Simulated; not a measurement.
# The crystal structure of LuH₂

LuH₂ in the cubic space group Fm3̄m, with a = 4.951 Å. This is the relaxed structure, by PBEsol.

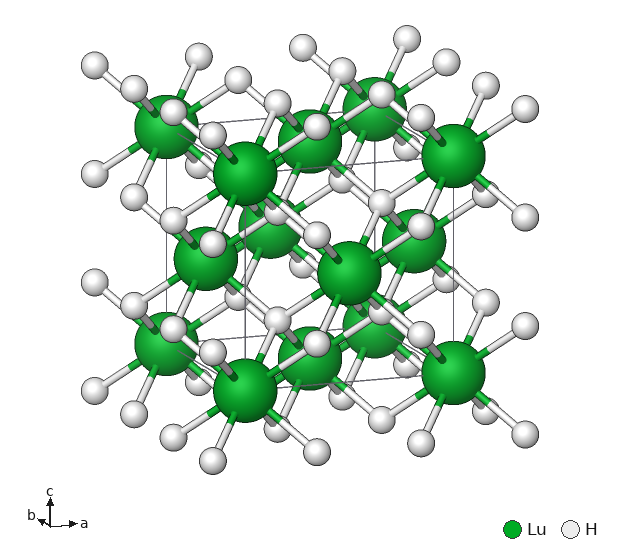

Thin lines mark the conventional cell. Atoms beyond the cell are drawn where they complete the neighbours of those inside.

**By how many H atoms is Lu surrounded, and in which shape?** Eight H, at the corners of a regular cube, 2.14 Å away.

**And seen from H: to which atoms is it bound?** To four Lu.

**Which formula do these two numbers give?** Each Lu has 8 bonds to H and each H has 4 to Lu, so there are 8/4 = 2 H for each Lu: LuH₂.

Run time: 22 s on 4 threads of Arm Neoverse V2, shared host (cell relaxation, PBEsol, spin-orbit, LuH2, 3 atoms, k-mesh 12×12×12, cutoff 420 eV).
